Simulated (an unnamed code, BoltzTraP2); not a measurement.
## AlN: gap and masses at several levels of theory

Which level of theory is worth its cost for the band edges of AlN?

Main program and level: unnamed code; DFT LDA, scalar-relativistic, plane waves, PAW, in the first sound run; inputs show where later runs differ.

The database entry behind the starting cell differs from later determinations by our own check (inner coordinate u about 0.002 short), so it need not match the best structure at ambient conditions.

## (1) Set-up

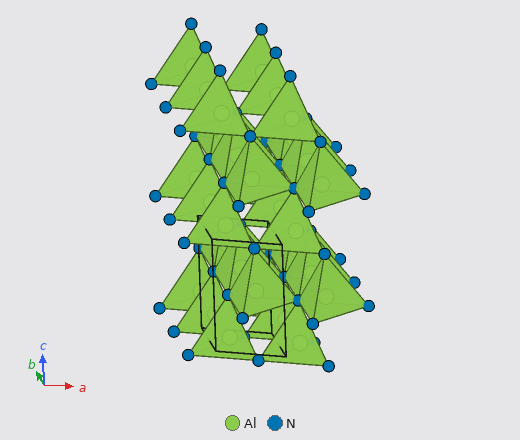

The cell as given, slightly off an axis (aluminium green, nitrogen blue). 2×3×2 cells are drawn. Some periodic images of atoms are drawn too.

Structure file:

```
Al N
1.0
     3.11300    0.00000    0.00000
    -1.55650    2.69594    0.00000
     0.00000    0.00000    4.98100
Al N
2 2
Direct
  0.33333 0.66667 0.00000
  0.66667 0.33333 0.50000
  0.33333 0.66667 0.38000
  0.66667 0.33333 0.88000
```

## (2) Run at the given cell

The cell keeps its given size, so that the results do not carry the functional's error in volume. The ions relax in it.

Contents of input.yaml:

```yaml
crystal:
  lattice:
    - [3.113, 0.0, 0.0]
    - [-1.5565, 2.695937, 0.0]
    - [0.0, 0.0, 4.981]
  atoms:
    - { symbol: Al, position: [0.333333, 0.666667, 0.0] }
    - { symbol: Al, position: [0.666667, 0.333333, 0.5] }
    - { symbol: "N", position: [0.333333, 0.666667, 0.38] }
    - { symbol: "N", position: [0.666667, 0.333333, 0.88] }
kpoints:
  mp_grid: { grid: [9, 9, 6] }
hamiltonian:
  xc: lda
scf:
  occupations: { method: gaussian, width: 0.02 }
output:
  forces: true
  stress: true
  eigenvalues: true
  populations: true
  write_density: true
  write_potential: true
  elf: true
  volumetric_format: npy
relax:
  adjacent_minimum: "off"
  f_tol: 0.001
  max_steps: 60
```

Launch:

```
$ dft run input.yaml --threads 4 --pin off --max-ram 9216MiB --backend cpu --events-out ev --progress --plain --runs-dir out
```

Numbers of over 12 decimals in the logs are rounded to 6 here.

What it wrote:

```text
[...]
atoms:
    - { symbol: Al, position: [0.333333, 0.666667, -0.000933049] }
    - { symbol: Al, position: [0.666667, 0.333333, 0.499067] }
    - { symbol: N, position: [0.333333, 0.666667, 0.380933] }
    - { symbol: N, position: [0.666667, 0.333333, 0.880933] }
--- Löwdin populations: 4 sites ---
  site symbol       q [e]
     0     Al      1.9326
     1     Al      1.9326
     2      N      6.0035
     3      N      6.0035
  spilling = 0.007985 (of n_electrons = 16.000000)
[key lines of the parts left out:]
SCF converged after 7 iterations
Free energy (F): -1779.699798 eV
Fermi energy:    8.957650 eV
P = ⅓ Tr σ = -4.6895 GPa (-46.895 kbar)
```

Run time: 2.6 s. Hardware: 4 threads of Intel Xeon Platinum 8488C (Sapphire Rapids), shared host; peak memory 0.4 GiB; 8.6 s of CPU time.

Relaxation path:

```tsv
step	energy less that of the first step (eV)	largest force component (eV/Å)
1	0.0000	0.1166
2	-0.0005	0.0864
3	-0.0011	0.0020
4	-0.0011	0.0020
5	-0.0011	0.0000
```

The run keeps the 12 symmetry operations that it works with, so distortions that break them were not tested.

Numbers from this step:

| Item | Value |
| --- | --- |
| free energy | -1779.6998 eV |
| pressure | -4.690 GPa |
| energy per atom | -444.9249 eV |
| volume per atom | 10.45 Å³ |
| VBM k | 0, 0, 0 |
| CBM k | 0, 0, 0 |
| gap on the ground-state mesh | 4.211 eV |
| direct gap on the ground-state mesh | 4.211 eV |

The relaxation ends 0.3 meV an atom lower, with a largest force component of 2.2e-5 eV/Å.

## (3) Effective masses

The curvature is taken from levels at small steps around each extremum, in 13 directions and at two step lengths.

Contents of input.yaml:

```yaml
crystal:
  lattice:
    - [3.1129999527, 0.0, 0.0]
    - [-1.5564999763, 2.695937041, 0.0]
    - [0.0, 0.0, 4.981]
  atoms:
    - { symbol: Al, position: [0.3333333333, 0.6666666667, -0.0009330494] }
    - { symbol: Al, position: [0.6666666667, 0.3333333333, 0.4990669506] }
    - { symbol: "N", position: [0.3333333333, 0.6666666667, 0.3809330494] }
    - { symbol: "N", position: [0.6666666667, 0.3333333333, 0.8809330494] }
kpoints:
  mp_grid: { grid: [9, 9, 6] }
hamiltonian:
  xc: lda
scf:
  occupations: { method: gaussian, width: 0.01 }
  n_extra_bands: 10
output:
  eigenvalues: true
  eigenstates:
    kpoints:
      - [0.0, 0.0, 0.0]
      - [0.003963595, -0.001981797, 0.0]
      - [0.0, 0.003432574, 0.0]
      - [0.0, 0.0, 0.006342006]
      - [0.002802685, 0.001025854, 0.0]
      - [0.002802685, -0.003828538, 0.0]
      - [0.002802685, -0.001401342, 0.004484476]
      - [0.002802685, -0.001401342, -0.004484476]
      [... 204 more points cut here ...]
checkpoint:
  read: start.run
  write: ck
  compress: false
  write_wavefunctions: false
  write_every: 100000
```

What it wrote:

```text
[...]
Crystal: 4 atoms, lattice volume = 41.803 Å³
Basis set: ecut = 420 eV, 809 PW (Γ)
Bands: 18, of which v1, the nominal top of the filled ones, is band 8 counted from 1 (7 counted from 0)
Symmetry: 12 space group operations
[...]
k-points: 48 of 486 (time reversal used)
[...]
--- Band table (eV; the first three rows and the last of 48) ---
  k-point 0: bands = [... 4 lower, 5.9764, 6.6310, 6.6310, 6.8522, 11.0631, 13.3840, 17.3212, 17.7949, ... 6 higher]
  k-point 1: bands = [... 4 lower, 6.0183, 6.2543, 6.5844, 6.5844, 11.5458, 13.4571, 17.1440, 17.7652, ... 6 higher]
  k-point 2: bands = [... 4 lower, 6.1328, 6.1328, 6.4597, 6.4597, 12.4764, 13.5409, 16.8516, 17.8059, ... 6 higher]
  k-point 47: bands = [... 4 lower, 2.9548, 2.9548, 6.0510, 6.0510, 14.1383, 14.1383, 14.5513, 14.5513, ... 6 higher]
[key lines of the parts left out:]
SCF converged after 6 iterations
Free energy (F): -1779.699798 eV
Fermi energy:    8.957650 eV
```

The job ended after 2.2 s (4 threads; peak memory 0.39 GiB; 7.9 s of CPU time).

Numbers from this step:

```
gap                             : 4.211 eV
least direct gap at the extrema : 4.211 eV
```

Principal masses from central differences at 0.008 and 0.03 1/Å; none where several bands meet, where no mass tensor could be fitted or where the gap at the point is too small for a parabola. Band extrema:

```tsv
band	point	k1	k2	k3	valleys in the zone	degeneracy	E - E_VBM (eV)	direct gap there (eV)	m1 (m_e)	m2 (m_e)	m3 (m_e)	DOS mass of one valley (m_e)	conductivity mass (m_e)	non-parabolicity (1/eV)
conduction	Γ	0	0	0	1	1	4.211	4.211	0.299	0.31	0.31	0.306	0.306	-
conduction	(0,-0.5,0.34)	0	-0.5	0.3353	6	1	4.849	5.936	0.4	0.441	0.816	0.524	0.501	-
conduction	K	0.3333	0.3333	0	2	1	4.916	7.321	0.394	0.641	0.642	0.545	0.53	-
valence	Γ	0	0	0	1	1	0	4.211	0.233	2.44	2.44	1.12	0.588	-
```

The refined gap is 4.211 eV, within a few meV of the value on the ground-state mesh.

## (4) Self-consistent run, PBE

This step: DFT PBE, scalar-relativistic, plane waves, PAW (unnamed code).

input.yaml, the sections that differ from step 3:

```yaml
hamiltonian:
  xc: pbe
scf:
  occupations: { method: gaussian, width: 0.01 }
output:
  forces: true
  stress: true
  eigenvalues: true
  populations: true
# crystal, kpoints: as in step 3
# checkpoint: removed
```

What it wrote:

```text
[...]
Crystal: 4 atoms, lattice volume = 41.803 Å³
Basis set: ecut = 420 eV, 809 PW (Γ), exchange–correlation on 48×48×72 points (8 copies of the dense FFT grid, shifted against one another)
Bands: 12, of which v1, the nominal top of the filled ones, is band 8 counted from 1 (7 counted from 0)
Symmetry: 12 space group operations
[...]
k-points: 48 of 486 (time reversal used)
[...]
k-point 2: bands = [... 4 lower, 6.4329, 6.4329, 6.7574, 6.7574, 12.7863, 13.9219, 17.2990, 18.2992]
  k-point 47: bands = [... 4 lower, 3.2933, 3.2933, 6.3559, 6.3559, 14.5625, 14.5625, 14.9703, 14.9703]
--- Löwdin populations: 4 sites ---
  site symbol       q [e]
     0     Al      1.9020
     1     Al      1.9020
     2      N      6.0341
     3      N      6.0341
  spilling = 0.007994 (of n_electrons = 16.000000)
[key lines of the parts left out:]
SCF converged after 6 iterations
Free energy (F): -1848.499058 eV
Fermi energy:    9.242018 eV
P = ⅓ Tr σ = 3.6810 GPa (36.810 kbar)
```

The job ended after 0.63 s (4 threads; peak memory 0.39 GiB).

This step gave:

```yaml
free_energy: -1848.4991 eV
pressure: 3.681 GPa
energy_per_atom: -462.1248 eV
gap_on_the_ground_state_mesh: 4.185 eV
direct_gap_on_the_ground_state_mesh: 4.185 eV
```

Between step 3 and this run (PBE and other band count) the value for the gap on the ground-state mesh moves from 4.21 eV to 4.18 eV.

## (5) Curvature at the band edges, PBE

Against step 3, at the same geometry, the functional changes.

input.yaml, the sections that differ from step 4:

```yaml
scf:
  occupations: { method: gaussian, width: 0.01 }
  n_extra_bands: 10
output:
  eigenvalues: true
  eigenstates:
    kpoints:
      - [0.0, 0.0, 0.0]
      - [0.003963595, -0.001981797, 0.0]
      - [0.0, 0.003432574, 0.0]
      - [0.0, 0.0, 0.006342006]
      - [0.002802685, 0.001025854, 0.0]
      - [0.002802685, -0.003828538, 0.0]
      - [0.002802685, -0.001401342, 0.004484476]
      - [0.002802685, -0.001401342, -0.004484476]
      [... 204 more points cut here ...]
checkpoint:
  read: start.run
  write: ck
  compress: false
  write_wavefunctions: false
  write_every: 100000
# crystal, kpoints, hamiltonian: as in step 4
```

Total energies of two functionals don't compare.

What it wrote:

```text
Warning: checkpoint.read: basis.xc_grid differs: saved 2, current 1 (points along each axis for each point of the dense box; where the key is left out runs that use forces, runs that use the stress, dielectric runs by a finite field, finite-displacement phonons, runs of phonons.displacement_patterns under a GGA or a meta-GGA, phonons by method: dfpt, dielectric runs by the response, runs on support functions, runs on [...]
[...]
--- Band table (eV; the first three rows and the last of 48) ---
  k-point 0: bands = [... 4 lower, 6.2776, 6.9272, 6.9272, 7.1496, 11.3344, 13.7944, 17.7526, 18.2895, ... 6 higher]
  k-point 1: bands = [... 4 lower, 6.3191, 6.5462, 6.8810, 6.8810, 11.8304, 13.8615, 17.5773, 18.2572, ... 6 higher]
  k-point 2: bands = [... 4 lower, 6.4329, 6.4329, 6.7574, 6.7574, 12.7863, 13.9219, 17.2990, 18.2992, ... 6 higher]
  k-point 47: bands = [... 4 lower, 3.2933, 3.2933, 6.3558, 6.3558, 14.5625, 14.5625, 14.9704, 14.9704, ... 6 higher]
[key lines of the parts left out:]
SCF converged after 6 iterations
Free energy (F): -1848.499265 eV
Fermi energy:    9.241993 eV
```

Elapsed: 2.1 s, on 4 threads; peak memory 0.39 GiB.

Numbers from this step:

```
free energy                     : -1848.4993 eV
gap                             : 4.185 eV
least direct gap at the extrema : 4.185 eV
```

Principal masses from central differences at 0.008 and 0.03 1/Å; none where several bands meet, where no mass tensor could be fitted or where the gap at the point is too small for a parabola. Band extrema:

```tsv
band	point	k1	k2	k3	valleys in the zone	degeneracy	E - E_VBM (eV)	direct gap there (eV)	m1 (m_e)	m2 (m_e)	m3 (m_e)	DOS mass of one valley (m_e)	conductivity mass (m_e)	non-parabolicity (1/eV)
conduction	Γ	0	0	0	1	1	4.185	4.185	0.291	0.303	0.303	0.299	0.298	-
conduction	(0,-0.5,0.34)	0	-0.5	0.3354	6	1	4.958	6.036	0.4	0.44	0.816	0.524	0.5	-
conduction	K	0.3333	0.3333	0	2	1	5.06	7.44	0.398	0.651	0.651	0.553	0.537	-
valence	Γ	0	0	0	1	1	0	4.185	0.236	3.05	3.05	1.3	0.614	-
```

The gap goes from 4.21 eV at the first level to 4.18 eV.

## (6) Self-consistent run, PBEsol

The same cell under PBEsol, so that only the level of theory changes.

This step: DFT PBEsol, scalar-relativistic, plane waves, PAW (unnamed code).

input.yaml, the sections that differ from step 5:

```yaml
hamiltonian:
  xc: pbesol
scf:
  occupations: { method: gaussian, width: 0.01 }
output:
  forces: true
  stress: true
  eigenvalues: true
  populations: true
# crystal, kpoints: as in step 5
# checkpoint: removed
```

What it wrote:

```text
[...]
Crystal: 4 atoms, lattice volume = 41.803 Å³
Basis set: ecut = 420 eV, 809 PW (Γ), exchange–correlation on 48×48×72 points (8 copies of the dense FFT grid, shifted against one another)
Bands: 12, of which v1, the nominal top of the filled ones, is band 8 counted from 1 (7 counted from 0)
Symmetry: 12 space group operations
[...]
k-points: 48 of 486 (time reversal used)
[...]
k-point 2: bands = [... 4 lower, 6.3294, 6.3294, 6.6567, 6.6567, 12.6085, 13.7288, 17.0895, 18.0778]
  k-point 47: bands = [... 4 lower, 3.1360, 3.1360, 6.2503, 6.2503, 14.3345, 14.3345, 14.7570, 14.7570]
--- Löwdin populations: 4 sites ---
  site symbol       q [e]
     0     Al      1.9246
     1     Al      1.9246
     2      N      6.0104
     3      N      6.0104
  spilling = 0.008132 (of n_electrons = 16.000000)
[key lines of the parts left out:]
SCF converged after 6 iterations
Free energy (F): -1811.916612 eV
Fermi energy:    9.102935 eV
P = ⅓ Tr σ = 0.2070 GPa (2.070 kbar)
```

It took 0.72 s on 4 threads; peak memory 0.4 GiB; 2.3 s of CPU time.

Numbers from this step:

| Item | Value |
| --- | --- |
| free energy | -1811.9166 eV |
| pressure | 0.2070 GPa |
| energy per atom | -452.9792 eV |
| gap on the ground-state mesh | 4.105 eV |
| direct gap on the ground-state mesh | 4.105 eV |

Against step 4 (now PBEsol), the gap on the ground-state mesh goes from 4.18 to 4.10 eV and the pressure goes from 3.68 GPa to 0.207 GPa.

## (7) Curvature at the band edges, PBEsol

Against step 5, at the same geometry, the functional changes.

input.yaml, the sections that differ from step 6:

```yaml
scf:
  occupations: { method: gaussian, width: 0.01 }
  n_extra_bands: 10
output:
  eigenvalues: true
  eigenstates:
    kpoints:
      - [0.0, 0.0, 0.0]
      - [0.003963595, -0.001981797, 0.0]
      - [0.0, 0.003432574, 0.0]
      - [0.0, 0.0, 0.006342006]
      - [0.002802685, 0.001025854, 0.0]
      - [0.002802685, -0.003828538, 0.0]
      - [0.002802685, -0.001401342, 0.004484476]
      - [0.002802685, -0.001401342, -0.004484476]
      [... 204 more points cut here ...]
checkpoint:
  read: start.run
  write: ck
  compress: false
  write_wavefunctions: false
  write_every: 100000
# crystal, kpoints, hamiltonian: as in step 6
```

What it wrote:

```text
[...]
Crystal: 4 atoms, lattice volume = 41.803 Å³
Basis set: ecut = 420 eV, 809 PW (Γ)
Bands: 18, of which v1, the nominal top of the filled ones, is band 8 counted from 1 (7 counted from 0)
Symmetry: 12 space group operations
[...]
k-points: 48 of 486 (time reversal used)
[...]
--- Band table (eV; the first three rows and the last of 48) ---
  k-point 0: bands = [... 4 lower, 6.1728, 6.8280, 6.8280, 7.0507, 11.1552, 13.5974, 17.5452, 18.0709, ... 6 higher]
  k-point 1: bands = [... 4 lower, 6.2146, 6.4394, 6.7815, 6.7815, 11.6542, 13.6651, 17.3698, 18.0389, ... 6 higher]
  k-point 2: bands = [... 4 lower, 6.3294, 6.3294, 6.6567, 6.6567, 12.6085, 13.7288, 17.0895, 18.0779, ... 6 higher]
  k-point 47: bands = [... 4 lower, 3.1360, 3.1360, 6.2503, 6.2503, 14.3345, 14.3345, 14.7570, 14.7570, ... 6 higher]
[key lines of the parts left out:]
SCF converged after 6 iterations
Free energy (F): -1811.916739 eV
Fermi energy:    9.102952 eV
```

Run time: 2.2 s. Hardware: 4 threads; peak memory 0.38 GiB; 7.8 s of CPU time.

This step gave:

- free energy: -1811.9167 eV
- gap: 4.105 eV
- least direct gap at the extrema: 4.105 eV

Principal masses from central differences at 0.008 and 0.03 1/Å; none where several bands meet, where no mass tensor could be fitted or where the gap at the point is too small for a parabola. Band extrema:

```tsv
band	point	k1	k2	k3	valleys in the zone	degeneracy	E - E_VBM (eV)	direct gap there (eV)	m1 (m_e)	m2 (m_e)	m3 (m_e)	DOS mass of one valley (m_e)	conductivity mass (m_e)	non-parabolicity (1/eV)
conduction	Γ	0	0	0	1	1	4.105	4.105	0.288	0.299	0.299	0.295	0.295	-
conduction	(0,-0.5,0.34)	0	-0.5	0.3355	6	1	4.824	5.915	0.394	0.436	0.813	0.519	0.495	-
conduction	K	0.3333	0.3333	0	2	1	4.896	7.305	0.391	0.635	0.635	0.54	0.526	-
valence	Γ	0	0	0	1	1	0	4.105	0.23	2.74	2.74	1.2	0.592	-
```

The gap goes from 4.21 eV at the first level to 4.10 eV.

## (8) Self-consistent run, r2SCAN

The same cell under r2SCAN, with the cutoff that its files recommend.

This step: DFT r2SCAN, scalar-relativistic, plane waves, PAW (unnamed code).

input.yaml, the sections that differ from step 7:

```yaml
hamiltonian:
  xc: r2scan
scf:
  occupations: { method: gaussian, width: 0.01 }
output:
  forces: true
  stress: true
  eigenvalues: true
  populations: true
# crystal, kpoints: as in step 7
# checkpoint: removed
```

What it wrote:

```text
[...]
Crystal: 4 atoms, lattice volume = 41.803 Å³
Basis set: ecut = 500 eV, 1087 PW (Γ), exchange–correlation on 96×96×160 points (64 copies of the dense FFT grid, shifted against one another)
Bands: 12, of which v1, the nominal top of the filled ones, is band 8 counted from 1 (7 counted from 0)
Symmetry: 12 space group operations
[...]
k-points: 48 of 486 (time reversal used)
[...]
k-point 2: bands = [... 4 lower, 6.1486, 6.1486, 6.4815, 6.4815, 13.2000, 14.4427, 17.9829, 18.8882]
  k-point 47: bands = [... 4 lower, 2.9767, 2.9767, 6.0753, 6.0753, 15.0227, 15.0227, 15.5026, 15.5026]
--- Löwdin populations: 4 sites ---
  site symbol       q [e]
     0     Al      1.8502
     1     Al      1.8502
     2      N      6.0795
     3      N      6.0795
  spilling = 0.008794 (of n_electrons = 16.000000)
[key lines of the parts left out:]
SCF converged after 7 iterations
Free energy (F): -1856.969731 eV
Fermi energy:    9.305226 eV
P = ⅓ Tr σ = -0.9665 GPa (-9.665 kbar)
```

The job ended after 1.4 s (4 threads; peak memory 0.48 GiB; 4.6 s of CPU time).

Numbers from this step:

```
free energy                         : -1856.9697 eV
pressure                            : -0.9665 GPa
energy per atom                     : -464.2424 eV
gap on the ground-state mesh        : 4.830 eV
direct gap on the ground-state mesh : 4.830 eV
```

Against step 6 (now r2SCAN and cutoff 500 eV), the gap on the ground-state mesh goes from 4.10 to 4.83 eV. The first move goes the expected way: in the generalised Kohn-Sham scheme the meta-GGA's τ-dependent potential widens gaps.

## (9) Curvature at the band edges, r2SCAN

Against step 7, at the same geometry, the functional and the cutoff change.

input.yaml, the sections that differ from step 8:

```yaml
scf:
  occupations: { method: gaussian, width: 0.01 }
  n_extra_bands: 10
output:
  eigenvalues: true
  eigenstates:
    kpoints:
      - [0.0, 0.0, 0.0]
      - [0.003963595, -0.001981797, 0.0]
      - [0.0, 0.003432574, 0.0]
      - [0.0, 0.0, 0.006342006]
      - [0.002802685, 0.001025854, 0.0]
      - [0.002802685, -0.003828538, 0.0]
      - [0.002802685, -0.001401342, 0.004484476]
      - [0.002802685, -0.001401342, -0.004484476]
      [... 204 more points cut here ...]
checkpoint:
  read: start.run
  write: ck
  compress: false
  write_wavefunctions: false
  write_every: 100000
# crystal, kpoints, hamiltonian: as in step 8
```

The cutoff isn't typed and follows the default for these files.

What it wrote:

```text
[...]
Crystal: 4 atoms, lattice volume = 41.803 Å³
Basis set: ecut = 500 eV, 1087 PW (Γ), exchange–correlation on 96×96×160 points (64 copies of the dense FFT grid, shifted against one another)
Bands: 18, of which v1, the nominal top of the filled ones, is band 8 counted from 1 (7 counted from 0)
Symmetry: 12 space group operations
[...]
k-points: 48 of 486 (time reversal used)
[...]
--- Band table (eV; the first three rows and the last of 48) ---
  k-point 0: bands = [... 4 lower, 5.9894, 6.6553, 6.6553, 6.8903, 11.7203, 14.3522, 18.4530, 18.8841, ... 6 higher]
  k-point 1: bands = [... 4 lower, 6.0316, 6.2927, 6.6083, 6.6083, 12.2146, 14.4119, 18.2690, 18.8448, ... 6 higher]
  k-point 2: bands = [... 4 lower, 6.1487, 6.1487, 6.4816, 6.4816, 13.2000, 14.4427, 17.9829, 18.8882, ... 6 higher]
  k-point 47: bands = [... 4 lower, 2.9767, 2.9767, 6.0754, 6.0754, 15.0227, 15.0227, 15.5026, 15.5026, ... 6 higher]
[key lines of the parts left out:]
SCF converged after 2 iterations
Free energy (F): -1856.969731 eV
Fermi energy:    9.305310 eV
```

Wall time 3.4 s (4 threads); peak memory 0.48 GiB; 13 s of CPU time.

This step gave:

```
gap                             : 4.83 eV
least direct gap at the extrema : 4.83 eV
```

Principal masses from central differences at 0.008 and 0.03 1/Å; none where several bands meet, where no mass tensor could be fitted or where the gap at the point is too small for a parabola. Band extrema:

```tsv
band	point	k1	k2	k3	valleys in the zone	degeneracy	E - E_VBM (eV)	direct gap there (eV)	m1 (m_e)	m2 (m_e)	m3 (m_e)	DOS mass of one valley (m_e)	conductivity mass (m_e)	non-parabolicity (1/eV)
conduction	Γ	0	0	0	1	1	4.83	4.83	0.296	0.307	0.307	0.304	0.304	-
conduction	(0,-0.5,0.33)	0	-0.5	0.3333	6	1	5.618	6.724	0.404	0.445	0.796	0.523	0.502	-
conduction	K	0.3333	0.3333	0	2	1	5.692	8.102	0.393	0.646	0.646	0.547	0.531	-
valence	Γ	0	0	0	1	1	0	4.83	0.252	4.44	4.44	1.7	0.678	-
```

The gap goes from 4.21 eV at the first level to 4.83 eV.

(Continued in part 2 of 2.)

[Launcher and loader lines and one remark on files are left out of these logs.]

[Logs are printed without paths, hosts, clocks, repeated set-up lines and the standing remarks that a program may print on its own settings, such as how far it seeks lower states.]

[Hosts, paths, dates, database ids (printed as entryN), source tags and the programs' standing remarks are cut or masked in the printed files.]
